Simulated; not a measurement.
# The crystal structure of Ba₂HfS₄

Ba₂HfS₄ in the tetragonal space group I4/mmm; a = 4.849 Å and c = 15.419 Å. Cell and atoms were relaxed with LDA.

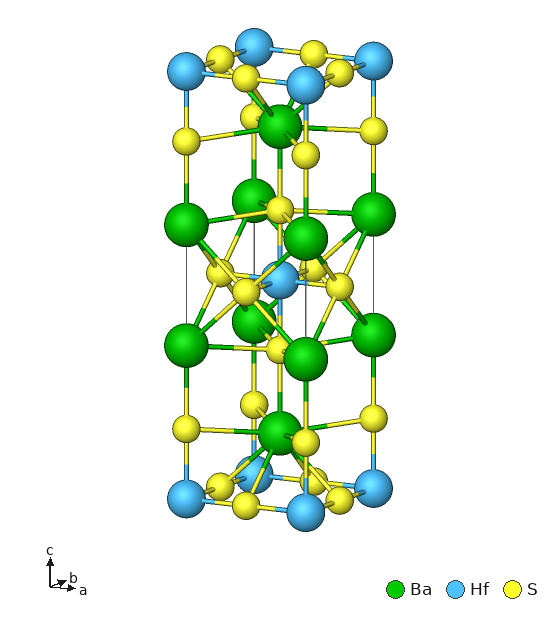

An atom on a face belongs half to this cell, one on an edge a quarter and one at a corner an eighth, since the neighbouring cells share it. That gives:

| element | place | drawn | share of each | atoms |
| --- | --- | --- | --- | --- |
| Ba | on an edge | 8 | 1/4 | 2 |
| Ba | inside | 2 | 1 | 2 |
| Hf | at a corner | 8 | 1/8 | 1 |
| Hf | inside | 1 | 1 | 1 |
| S | on an edge | 16 | 1/4 | 4 |
| S | on a face | 4 | 1/2 | 2 |
| S | inside | 2 | 1 | 2 |

So the cell holds 4 Ba, 2 Hf and 8 S, which is two formula units of Ba₂HfS₄.

Its volume is 362.60 Å³ and the atoms in it weigh 1162.77 u, so the density is 1162.77 × 1.6605 / 362.60 = 5.32 g/cm³.

The structure is taken as given: this run doesn't tell whether it is the form that the compound takes at room conditions.

Cost of the run (cell relaxation, LDA, Ba2HfS4, 7 atoms, k-mesh 8×8×8, cutoff 420 eV): 2.3 min of wall time on 1 thread of Arm Neoverse V1, shared host.
